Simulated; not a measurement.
# Mo: why a crystal expands when it is heated

Mo, cubic, space group Im3̄m (No. 229). Phonons at six volumes (LDA) give the vibrational free energy that is added to the static energy. Triangles mark the minima; the curves are shifted so that they don't overlap.

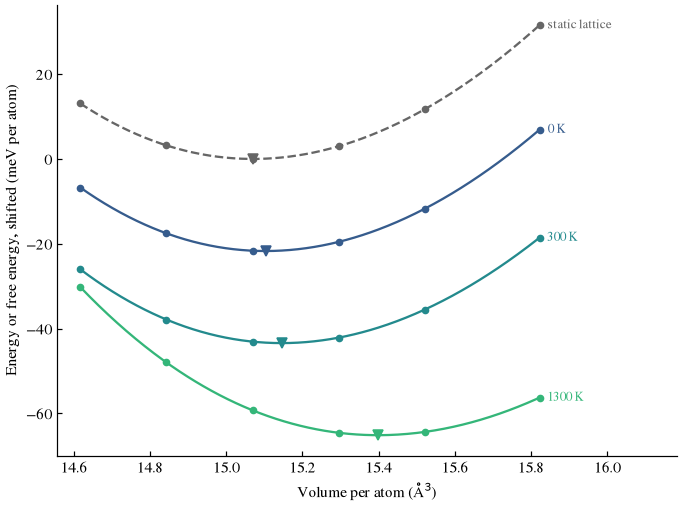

Zero-point vibrations alone move the best volume from 15.07 to 15.10 Å³ per atom, by 0.22 %. At 1300 K the minimum lies at 15.40 Å³, 2.0 % above that at 0 K. Where phonons soften on expansion, a larger volume gains entropy, and with temperature that outweighs the elastic cost.

Unless a measurement is named, the values are calculated.

Run time: 74 s on 8 threads of Arm Neoverse V1, shared host (DFPT phonons, LDA, Mo, 1 atom, k-mesh 20×20×20, cutoff 420 eV, q-mesh 4×4×4).
